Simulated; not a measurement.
# Where the states of 1H-WS₂ monolayer lie

1H-WS₂ monolayer, a = 3.124 Å in the plane. Calculated with the PBEsol functional (a plane-wave cutoff of 420 eV and 12 × 12 × 1 k-points). The curves are smoothed (Gaussian, σ = 0.17 eV). Zero is the top of the valence band.

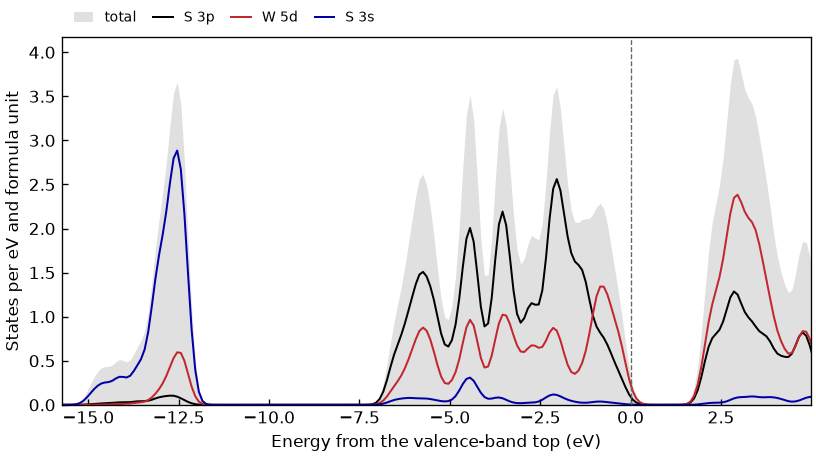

## Questions

1. What are the highest filled states made of?
2. Which shell gives the states between −15.1 and −12.0 eV, and how many electrons per formula unit do they hold?
3. What are the lowest empty states made of?

## Answers

1. Mainly W 5d (63 %) with S 3p (32 %), counted over the uppermost 1 eV.
2. Mainly S 3s (76 %) with W 5d (11 %); 4 electrons.
3. A mix of W 5d (59 %) and S 3p (32 %), counted over 1.5 eV from the edge.

PBEsol as a rule gives too small a gap. Spin–orbit coupling is left out; with W it would split and shift some states.

Cost of the run (SCF, states at listed k-points, fields at the nuclei and DOS, PBEsol, WS2, 3 atoms, k-mesh 12×12×1, cutoff 420 eV): 11 s of wall time on 2 threads of Arm Neoverse V2, shared host.
